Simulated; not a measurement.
**Magnetic state of GdB2Rh3 from several starts**

Wanted: the moments of GdB2Rh3 and the energy of each order that was tried.

Main program and level: unnamed code; PBEsol with U = 6 eV on Gd f; plane-wave spin-polarised DFT, collinear, default PAW files, self-consistent single point.

**1. Starting point**

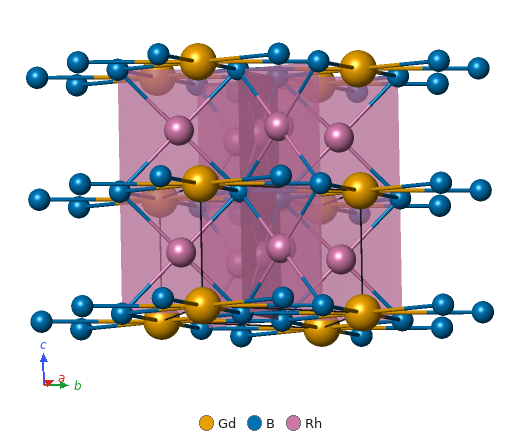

The cell as given, slightly off an axis (gadolinium orange, boron blue, rhodium pink). 1×1×2 cells are drawn. Some periodic images of atoms are drawn too.

Structure file:

```cif
data_structure
_symmetry_space_group_name_H-M 'P 1'
_symmetry_Int_Tables_number 1
_cell_length_a 5.4030
_cell_length_b 5.4030
_cell_length_c 3.1120
_cell_angle_alpha 90.000
_cell_angle_beta 90.000
_cell_angle_gamma 120.000
_cell_volume 78.68
loop_
_atom_site_label
_atom_site_type_symbol
_atom_site_fract_x
_atom_site_fract_y
_atom_site_fract_z
_atom_site_occupancy
Gd1 Gd 0.00000 0.00000 0.00000 1
B2 B 0.33333 0.66667 0.00000 1
B3 B 0.66667 0.33333 0.00000 1
Rh4 Rh 0.50000 0.00000 0.50000 1
Rh5 Rh 0.50000 0.50000 0.50000 1
Rh6 Rh 0.00000 0.50000 0.50000 1
```

**2. Order 1, typed as ferro +**

The density is converged from the given moments; the state reached depends on that start.

All moments start parallel, the simplest order.

Contents of input.yaml:

```yaml
crystal:
  lattice:
    - [5.403, 0.0, 0.0]
    - [-2.7015, 4.6791352566, 0.0]
    - [0.0, 0.0, 3.112]
  atoms:
    - { symbol: Gd, position: [0.0, 0.0, 0.0], spin: 7.0 }
    - { symbol: B, position: [0.3333333333, 0.6666666667, 0.0] }
    - { symbol: B, position: [0.6666666667, 0.3333333333, 0.0] }
    - { symbol: Rh, position: [0.5, 0.0, 0.5] }
    - { symbol: Rh, position: [0.5, 0.5, 0.5] }
    - { symbol: Rh, position: [0.0, 0.5, 0.5] }
magnetization:
  spin_polarized: true
kpoints:
  mp_grid: { grid: [8, 8, 12] }
hamiltonian:
  xc: pbesol
  hubbard:
    sites: [{ species: Gd, l: f, u_eff: 6.0 }]
    projectors: ortho-atomic
scf:
  occupations: { method: fermi_dirac, width: 0.1 }
  lower_state_search: "off"
checkpoint:
  write: ground.run
  compress: false
  write_wavefunctions: false
  write_every: 100000
```

On the command line:

```console
$ dft run input.yaml --threads 4 --pin off --max-ram 15360MiB --backend cpu --events-out ev --progress --plain --runs-dir out
```

Numbers of over 12 decimals in the logs are rounded to 6 here.

The program printed:

```text
Engine: dft, aarch64-unknown-linux-gnu
Pseudopotentials: kind: paw
Pseudopotential: Gd, paw, valence charge 18, recommended cutoff 420 eV (normal), Gd.paw
Pseudopotential: B, paw, valence charge 3, recommended cutoff 420 eV (normal), B.paw
Pseudopotential: Rh, paw, valence charge 17, recommended cutoff 420 eV (normal), Rh.paw
Functional definition: PBEsol
  exchange = pbesol_x
  correlation = pbesol_c
Crystal: 6 atoms, lattice volume = 78.676 Å³
Basis set: ecut = 420 eV, 1553 PW (Γ)
Bands: 50, of which v1, the nominal top of the filled ones, is band 38 counted from 1 (37 counted from 0)
Symmetry: 24 space group operations
Space group: P6/mmm (ITA 191), of the structure as read, at distance tolerance 4.3e-5 Å
Magnetic group: BNS 191.233 (UNI 1463), of the structure as read, at distance tolerance 4.3e-5 Å
k-points: 70 of 768
Non-local potential: Gd, projectors of the file, l = 0: 3, l = 1: 2, l = 2: 2, l = 3: 3
Non-local potential: B, projectors of the file, l = 0: 2, l = 1: 2, l = 2: 1
Non-local potential: Rh, projectors of the file, l = 0: 3, l = 1: 2, l = 2: 2, l = 3: 1
PAW form: soft (Blöchl's): semilocal exchange-correlation on the pseudo side does not see the compensation charge
PAW frozen core: Gd, regenerated for the run's functional, and the local potential with it (the file was generated under x = pbe(κ = 0.804, μ = 0.219515), c = pbe(β = 0.066725))
PAW frozen core: B, regenerated for the run's functional, and the local potential with it (the file was generated under x = pbe(κ = 0.804, μ = 0.219515), c = pbe(β = 0.066725))
PAW frozen core: Rh, regenerated for the run's functional, and the local potential with it (the file was generated under x = pbe(κ = 0.804, μ = 0.219515), c = pbe(β = 0.066725))
PAW one-centre angular grid: Gd, 590 points (default); XC on 64 Gauss nodes
PAW one-centre angular grid: B, 110 points (default); XC on 64 Gauss nodes
PAW one-centre angular grid: Rh, 590 points (default); XC on 64 Gauss nodes
Initial density: superposition of atomic densities (chi_scale 0.1, normalization cell, long waves kept (reshape's long-wave potential 0.00 eV rms))
Starting moments: Σ|m| = 7 μB on 1 of 6 sites
Initial wavefunctions: pseudopotential atomic-orbital guess
Functional: x = pbesol(κ = 0.804, μ = 0.123457), c = pbesol(β = 0.046)
SCF iter   1: F=—  HF=-28563.003468 eV  |F-HF|=—  |Δ(HF+E_count)|=         —  Δρ=2.19e-1 (↑2.19e-1 ↓1.67e-1)  dr2=1.81e2  dr2_m=5.00e0  M=5.379 μB ∫|m|=5.933 μB  β_m=0.30  ethr=3.10e-3  ⟨swp⟩=6.0  Hψ=24104  notcnv=0  defer=6
preconditioner: auto → Kerker (q_TF=auto, 2.707 Å⁻¹)  [metal: Δε(μ)=0.004 eV  Ē_g=9.141 eV  σ=0.100 eV  W_gap=0.01  n_scr=32 (ndim 8)  ℏωp=29.3 eV  f_vac=0.000  D(μ)=12.80/eV (n_scr^D=232)]
spin=Collinear: Kerker preconditioning applied to the charge; magnetization (m = ρ↑ − ρ↓) channel mixes plain (no charge-response kernel on spin).
SCF iter   2: F=—  HF=-28556.144379 eV  |F-HF|=—  |Δ(HF+E_count)|=    6.86e0  Δρ=1.93e-1 (↑8.49e-2 ↓1.93e-1)  dr2=8.94e0  dr2_m=1.33e1  M=7.133 μB ∫|m|=7.502 μB  β_m=1.00  ethr=3.10e-3  ⟨swp⟩=5.3  Hψ=18507  notcnv=0  defer=110
SCF iter   3: F=—  HF=-28549.824997 eV  |F-HF|=—  |Δ(HF+E_count)|=    6.32e0  Δρ=5.11e-2 (↑1.71e-2 ↓5.11e-2)  dr2=1.64e0  dr2_m=4.62e-1  M=7.213 μB ∫|m|=7.564 μB  β_m=1.00  ethr=3.10e-3  ⟨swp⟩=3.7  Hψ=16675  notcnv=0  defer=332
SCF iter   4: F=—  HF=-28551.143797 eV  |F-HF|=—  |Δ(HF+E_count)|=    1.32e0  Δρ=1.48e-2 (↑9.86e-3 ↓1.48e-2)  dr2=2.22e-1  dr2_m=2.07e-2  M=7.189 μB ∫|m|=7.484 μB  β_m=0.30  ethr=2.19e-3  ⟨swp⟩=3.4  Hψ=13901  notcnv=0  defer=331
Mixer restart at iter 4: flushing history
spin-set hold released at iteration 4 (site moments contracting): the magnetisation degrees of freedom join the quasi-Newton model from the next iteration; the mixer history was flushed
SCF iter   5: F=—  HF=-28552.515787 eV  |F-HF|=—  |Δ(HF+E_count)|=    1.37e0  Δρ=1.06e-2 (↑7.81e-3 ↓1.06e-2)  dr2=1.54e-1  dr2_m=5.54e-3  M=7.178 μB ∫|m|=7.464 μB  β_m=0.64  ethr=2.96e-4  ⟨swp⟩=2.7  Hψ=11684  notcnv=0  defer=239
SCF iter   6: F=—  HF=-28553.777505 eV  |F-HF|=—  |Δ(HF+E_count)|=    1.26e0  Δρ=2.08e-3 (↑2.08e-3 ↓1.89e-3)  dr2=1.16e-2  dr2_m=5.13e-4  M=7.165 μB ∫|m|=7.420 μB  β_m=0.78  ethr=2.06e-4  ⟨swp⟩=2.7  Hψ=12710  notcnv=0  defer=233
SCF iter   7: F=—  HF=-28553.772823 eV  |F-HF|=—  |Δ(HF+E_count)|=   4.68e-3  Δρ=1.16e-3 (↑1.16e-3 ↓8.59e-4)  dr2=4.33e-3  dr2_m=9.87e-5  M=7.166 μB ∫|m|=7.413 μB  β_m=0.78  ethr=1.55e-5  ⟨swp⟩=2.3  Hψ=12026  notcnv=0  defer=238
SCF iter   8: F=—  HF=-28553.772118 eV  |F-HF|=—  |Δ(HF+E_count)|=   7.05e-4  Δρ=5.79e-4 (↑5.01e-4 ↓5.79e-4)  dr2=1.02e-3  dr2_m=1.46e-5  M=7.172 μB ∫|m|=7.416 μB  β_m=0.78  ethr=5.78e-6  ⟨swp⟩=2.1  Hψ=11168  notcnv=0  defer=238
SCF iter   9: F=—  HF=-28553.771987 eV  |F-HF|=—  |Δ(HF+E_count)|=   1.31e-4  Δρ=1.99e-4 (↑1.92e-4 ↓1.99e-4)  dr2=1.10e-4  dr2_m=1.01e-6  M=7.172 μB ∫|m|=7.415 μB  β_m=0.89  ethr=1.36e-6  ⟨swp⟩=2.0  Hψ=10957  notcnv=0  defer=238
SCF iter  10: F=—  HF=-28553.771990 eV  |F-HF|=—  |Δ(HF+E_count)|=   2.67e-6  Δρ=1.06e-4 (↑1.00e-4 ↓1.06e-4)  dr2=4.23e-5  dr2_m=4.65e-7  M=7.172 μB ∫|m|=7.414 μB  β_m=0.76  ethr=1.46e-7  ⟨swp⟩=2.3  Hψ=10008  notcnv=0  defer=238
SCF iter  11: F=—  HF=-28553.771981 eV  |F-HF|=—  |Δ(HF+E_count)|=   9.17e-6  Δρ=2.24e-5 (↑1.97e-5 ↓2.24e-5)  dr2=1.64e-6  dr2_m=3.17e-8  M=7.172 μB ∫|m|=7.414 μB  β_m=0.87  ethr=5.64e-8  ⟨swp⟩=2.0  Hψ=10211  notcnv=0  defer=237
SCF iter  12: F=—  HF=-28553.771981 eV  |F-HF|=—  |Δ(HF+E_count)|=   4.26e-8  Δρ=6.62e-6 (↑6.24e-6 ↓6.62e-6)  dr2=1.27e-7  dr2_m=4.60e-9  M=7.172 μB ∫|m|=7.414 μB  β_m=0.94  ethr=2.18e-9  ⟨swp⟩=2.0  Hψ=9839  notcnv=0  defer=237
SCF iter  13: F=-28553.771981 eV  HF=-28553.771981 eV  |F-HF|=7.11e-9  |Δ(HF+E_count)|=   3.89e-9  Δρ=1.92e-6 (↑1.92e-6 ↓1.45e-6)  dr2=1.12e-8  dr2_m=4.23e-10  M=7.172 μB ∫|m|=7.414 μB  ethr=1.33e-10  ⟨swp⟩=8.7  Hψ=21249  notcnv=0
SCF 1 converged in 13 iterations: F = -28553.771981 eV  dr2 = 1.12e-8
  greatest PAW one-centre occupation: 1.000 electrons in one spin orbital (limit 2), on the Rh atom at site 4 (counted from 0), in its partial waves of l = 0
SCF converged after 13 iterations
Magnetization: 7.1716 μB (41.0858 up, 33.9142 down)
Absolute magnetization: 7.4128 μB (∫|ρ↑−ρ↓|, with the PAW one-centre terms)
Spin contamination: 0.1031 ħ² per cell (⟨S²⟩ above its minimum at these occupations)
Per-site moments (μB) at R_I (Å): [(7.131115, 1.2837), (-0.00711079, 0.908796), (-0.00711079, 0.908796), (-0.031244, 0.908796), (-0.031244, 0.908796), (-0.031244, 0.908796)]
Free energy (F): -28553.771981 eV
Harris-Foulkes:  -28553.771981 eV  (|F-HF|=7.11e-9)
Internal energy: -28553.691215 eV  (E = F + TS)
E sigma→0 (E₀):  -28553.731598 eV
Entropy (-TS):   -0.080766 eV (-13.461 meV/atom)
Fermi energy:    18.822667 eV
--- Per-component energies (eV) ---
  E_band       = -302.755513
  E_kinetic    = 2225.529828
  E_local      = -7209.508753  (includes V_loc(G=0)·N_el)
  E_nonlocal   = 1378.815184
  E_hartree    = 2708.155290
  E_xc         = -961.840367
  E_vxc        = -1168.358981  (∫ρ·V_xc dr)
  E_hubbard    = 0.135315  (on-site DFT+U / exact-exchange correction)
  E_vhub       = -20.824680  (the Hubbard potential's part of the band-sum identity)
  E_paw        = -17067.729723  (= ΣΔE_a)
  E_vpaw       = -924.714683  (= ΣTr[D̂ρ^β])
  E_aug_tail   = 0.002415  (compensation charges beyond the density's cutoff)
  E_ewald      = -9628.769596
  E_core_change = 1.519192  (= ΣΔE_core)
  E_smearing   = -0.080766  (= −TS)
  E_closure    = -0.000000  (closes the sum)
  Σ components = -28553.771981   (vs F -28553.771981, Δ=0.00e0)
Occupation matrices written to <dir>
```

Wall time 12 s (4 threads of Arm Neoverse V2, shared host); peak memory 0.77 GiB.

Site moment by atom:

| atom | site moment (μB) |
| --- | --- |
| Gd1 | 7.13 |
| B2 | -0.01 |
| B3 | -0.01 |
| Rh4 | -0.03 |
| Rh5 | -0.03 |
| Rh6 | -0.03 |

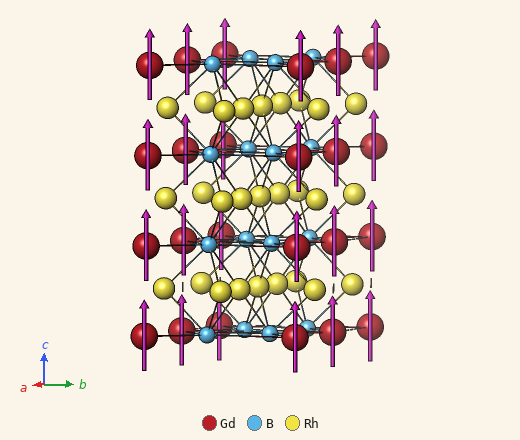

Site moment as arrows, the longest 7.13 μB. Up and down stand for the sign. Arrows give size and sign along the axis of quantisation, drawn up and down the page. 2×1×3 cells are drawn. Some periodic images of atoms are drawn too.

The run ends ferromagnetic, with moments up to 7.13 μB.

**3. Order 2, typed as antiferro q=(0,0,1/2) +−**

Wavevectors q are in fractions of the reciprocal vectors of the first cell as typed.

Opposed moments come next; the k mesh has the same density, so that energies compare.

This order needs a doubled cell of 12 atoms.

input.yaml, the sections that differ from step 2:

```yaml
crystal:
  lattice:
    - [5.403, 0.0, 0.0]
    - [-2.7015, 4.6791352566, 0.0]
    - [0.0, 0.0, 6.224]
  atoms:
    - { symbol: Gd, position: [0.0, 0.0, 0.0], spin: 7.0 }
    - { symbol: Gd, position: [0.0, 0.0, 0.5], spin: -7.0 }
    - { symbol: B, position: [0.3333333333, 0.6666666667, 0.0] }
    - { symbol: B, position: [0.3333333333, 0.6666666667, 0.5] }
    - { symbol: B, position: [0.6666666667, 0.3333333333, 0.0] }
    - { symbol: B, position: [0.6666666667, 0.3333333333, 0.5] }
    - { symbol: Rh, position: [0.5, 0.0, 0.25] }
    - { symbol: Rh, position: [0.5, 0.0, 0.75] }
    - { symbol: Rh, position: [0.5, 0.5, 0.25] }
    - { symbol: Rh, position: [0.5, 0.5, 0.75] }
    - { symbol: Rh, position: [0.0, 0.5, 0.25] }
    - { symbol: Rh, position: [0.0, 0.5, 0.75] }
kpoints:
  mp_grid: { grid: [8, 8, 6] }
# magnetization, hamiltonian, scf, checkpoint: as in step 2
```

The program printed:

```text
[...]
Crystal: 12 atoms, lattice volume = 157.351 Å³
Basis set: ecut = 420 eV, 3051 PW (Γ)
Bands: 99, of which v1, the nominal top of the filled ones, is band 75 counted from 1 (74 counted from 0)
Symmetry: 24 space group operations
[...]
k-points: 40 of 384
[...]
Starting moments: Σ|m| = 14 μB on 2 of 12 sites
Starting magnetic order: antiferromagnet; a translation exchanges its spin sublattices: spin-degenerate at every k-point
[...]
the translation (0, 0, 0.5) carries every atom to within crystal.symmetry.tolerance of an atom of its element with the starting moment reversed, but both spin channels are solved: the dense FFT box has an odd point count along it
SCF iter   1: F=—  HF=-57126.442602 eV  |F-HF|=—  |Δ(HF+E_count)|=         —  Δρ=1.94e-1 (↑1.94e-1 ↓1.94e-1)  dr2=3.55e2  dr2_m=1.09e1  M=0.000 μB ∫|m|=11.698 μB  β_m=0.30  ethr=3.10e-3  ⟨swp⟩=5.7  Hψ=27145  notcnv=0  defer=82
[...]
SCF iter  13: F=-57107.500283 eV  HF=-57107.500283 eV  |F-HF|=4.80e-9  |Δ(HF+E_count)|=   4.58e-8  Δρ=9.60e-7 (↑9.43e-7 ↓9.60e-7)  dr2=7.89e-9  dr2_m=2.88e-11  M=0.000 μB ∫|m|=14.343 μB  ethr=6.67e-11  ⟨swp⟩=10.0  Hψ=26341  notcnv=0
SCF 1 converged in 13 iterations: F = -57107.500283 eV  dr2 = 7.89e-9
[...]
SCF converged after 13 iterations
Magnetization: 0.0000 μB (75.0000 up, 75.0000 down)
Absolute magnetization: 14.3424 μB (∫|ρ↑−ρ↓|, with the PAW one-centre terms)
[...]
Per-site moments (μB) at R_I (Å): [(7.055655, 1.2837), (-7.055655, 1.2837), (-0.00440836, 0.908796), (0.00440834, 0.908796), (-0.00440836, 0.908796), (0.00440834, 0.908796), (-9.391857146796079e-9, 0.908796), (-9.391856975207845e-9, 0.908796), (-9.391857284000259e-9, 0.908796), (-9.391857245644696e-9, 0.908796), (-9.391857382336962e-9, 0.908796), (-9.39185723199486e-9, 0.908796)]
Free energy (F): -57107.500283 eV
[...]
Internal energy: -57107.347835 eV  (E = F + TS)
E sigma→0 (E₀):  -57107.424059 eV
Entropy (-TS):   -0.152448 eV (-12.704 meV/atom)
Fermi energy:    18.853372 eV
[...]
Occupation matrices written to <dir>
```

Run time: 31 s. Hardware: 4 threads; peak memory 1.4 GiB.

Site moment by atom:

| atom | site moment (μB) |
| --- | --- |
| Gd1 | 7.06 |
| Gd2 | -7.06 |
| B3 | 0.00 |
| B4 | 0.00 |
| B5 | 0.00 |
| B6 | 0.00 |
| Rh7 | 0.00 |
| Rh8 | 0.00 |
| Rh9 | 0.00 |
| Rh10 | 0.00 |
| Rh11 | 0.00 |
| Rh12 | 0.00 |

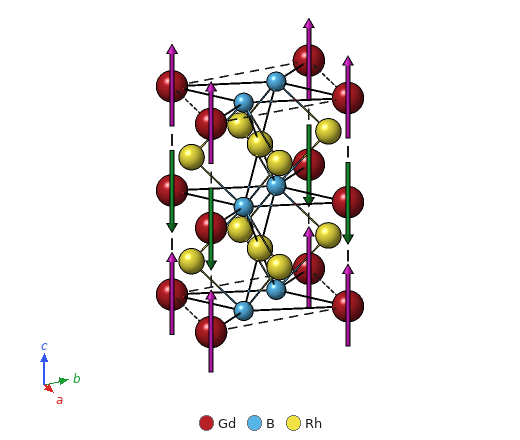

Site moment as arrows, the longest 7.06 μB. Up and down stand for the sign. Arrows give size and sign along the axis of quantisation, drawn up and down the page. The two directions have two colours. Some periodic images of atoms are drawn too.

The run ends antiferromagnetic, with moments up to 7.06 μB, 3.64 meV an atom above the first run in free energy.

(Continued in part 2 of 2.)

[Logs and program files are shortened in this print: banners, set-up blocks, solver, clock and traceback lines can be left out without a mark of their own.]

[Logs are printed without paths, hosts, clocks, repeated set-up lines and the standing remarks that a program may print on its own settings, such as how far it seeks lower states.]

[Hosts, paths, dates, database ids (printed as entryN), source tags and the programs' standing remarks are cut or masked in the printed files.]

[Where a cell is said to come from a database of computed structures, the database is the Materials Project.]
